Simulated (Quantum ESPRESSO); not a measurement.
# X-ray absorption near the O K edge of CSO

CSO, monoclinic, space group Cm (No. 8); a = 5.201 Å, b = 7.256 Å, c = 4.245 Å and β = 102.7°. The nearest neighbour of the absorbing O atom is C at 1.18 Å. The O K edge was computed with LDA in Quantum ESPRESSO's XSpectra, from dipole transitions into the empty bands. One of the 9 atoms of the repeated cell carries a full core hole. The lines are broadened by a Lorentzian of 0.4 eV half width that widens to 1.75 eV at 25 eV.

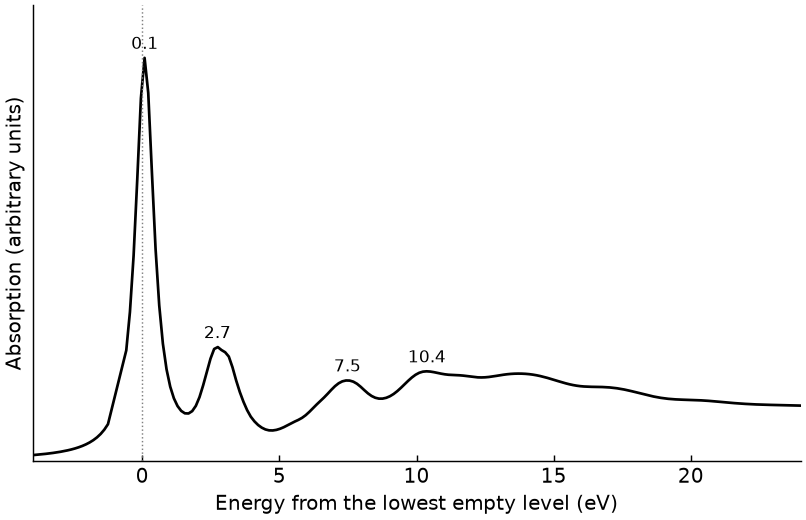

## Read from the plot

1. Where does the second highest maximum lie, and how high is it beside the highest?
2. Which states does this edge probe?

## Answers

1. At 2.7 eV, with 28 % of the height.
2. The curve maps the empty p states around the O atom, as the electron comes from a 1s level.

Only 5.9 Å part a hole from its images, so a larger cell could change the shape somewhat. The run says nothing on whether this crystal structure is the stable one.

Measured cost of the runs behind these results (LDA, CSO, cutoff 50 Ry), all on 4 MPI ranks of Arm Neoverse V2, shared host:

| program | run | atoms | k-mesh | core hole | wall time |
| --- | --- | --- | --- | --- | --- |
| Quantum ESPRESSO's pw.x | SCF | 3 | 7×7×7 | – | 15 s |
| Quantum ESPRESSO's pw.x | SCF | 9 | 3×3×3 | FCH | 30 s |
| Quantum ESPRESSO's xspectra.x | absorption spectrum | 9 | 4×4×4 | FCH | 2.8 min |

Each time is that of one step. Some steps read the files of earlier runs, which need not all be listed here.

[This study's Quantum ESPRESSO runs used version 7.5.]
